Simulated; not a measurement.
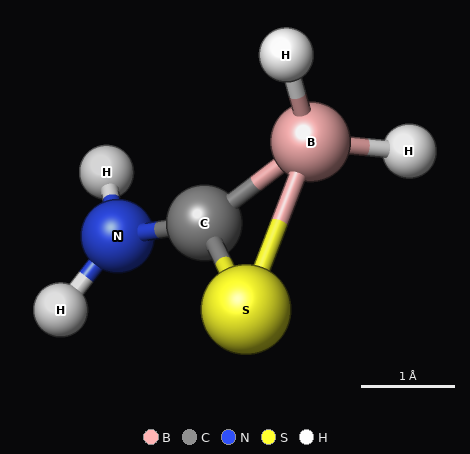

Figure 1. The structure as given in the input (ball-and-stick view, seen at a tilt). Bond lengths as drawn: B–C 1.53 Å, B–H 1.20 Å, B–S 2.10 Å, C–N 1.31 Å, C–S 1.66 Å and H–N 1.01 Å.

**Single-point calculation, with input and output: CH$_{4}$BNS**

CH$_{4}$BNS, computed with RKS r2SCAN-D4/def2-TZVPP.

The geometry comes from this level: PBE0-D4/def2-TZVP.

Input file:
```yaml
crystal:
  periodic: [false, false, false]
  atoms:
    - {symbol: B, position_ang: [0.134424, 0.980784, -0.207455]}
    - {symbol: C, position_ang: [-0.150750, -0.483427, 0.140470]}
    - {symbol: N, position_ang: [-0.295516, -1.358643, 1.100634]}
    - {symbol: S, position_ang: [-0.234841, -0.621674, -1.510184]}
    - {symbol: H, position_ang: [-0.769525, 1.764388, -0.162284]}
    - {symbol: H, position_ang: [1.272945, 1.350100, -0.231711]}
    - {symbol: H, position_ang: [-0.499481, -2.327101, 0.903279]}
    - {symbol: H, position_ang: [-0.205070, -1.076766, 2.062598]}
basis:
  gaussian: {orbitals: def2-TZVPP}
hamiltonian: {xc: r2scan, dispersion: d4}
```

Run on 2 threads of Arm Neoverse V2, 23 GiB of memory available, shared host.

Launched with:
```bash
dft run in.yaml --threads 2 --pin off --events-out ev --progress --plain --max-ram 4352MiB
```

What the program printed:
```
Functional definition: r2SCAN
  name "r2SCAN"
  cite "Furness, Kaplan, Ning, Perdew & Sun, J. Phys. Chem. Lett. 11, 8208 (2020) doi:10.1021/acs.jpclett.0c02405"
  cite "Furness, Kaplan, Ning, Perdew & Sun, J. Phys. Chem. Lett. 11, 9248 (2020) doi:10.1021/acs.jpclett.0c03077"
  parent r2scan
  parameter k0 = 0.174
  parameter k1 = 0.065
  parameter a1 = 4.9479
  exchange = r2scan_x(k0 = k0, k1 = k1, a1 = a1)
  correlation = r2scan_c
1024 factors; their error is unknown
mean field evaluation 1: about -14088.8359 eV, gradient 7.6e1 eV
mean field evaluation 2: about -14052.3910 eV, gradient 1.4e2 eV
mean field evaluation 4: about -14102.1557 eV, gradient 1.2e1 eV
mean field evaluation 8: about -14102.5695 eV, gradient 2.8e-1 eV
mean field evaluation 16: about -14102.5551 eV, gradient 4.9e-4 eV
mean field -14102.55511388 eV, -518.2593413800 hartree, gradient 7.8e-5 eV, S^2 0.000000; 0 other end points of the search recorded, 0 dependent functions left out
reference -14102.55512577 eV, -518.2593418170 hartree; 19, 19 occupied and 172, 172 virtual orbitals, 1024 factors
Total energy: -14102.59160137 eV, -518.2606822705 hartree
```

Key numbers:

| quantity | value |
| --- | --- |
| outcome | converged |
| total energy | −14102.5916 eV |
| mean-field energy | −14102.5551 eV |
| dispersion energy | −0.0365 eV |
| SCF solution under orbital rotations | stable |
| wall time | 3.7 s (CPU time 6.9 s) |
| peak memory | 0.21 GiB |
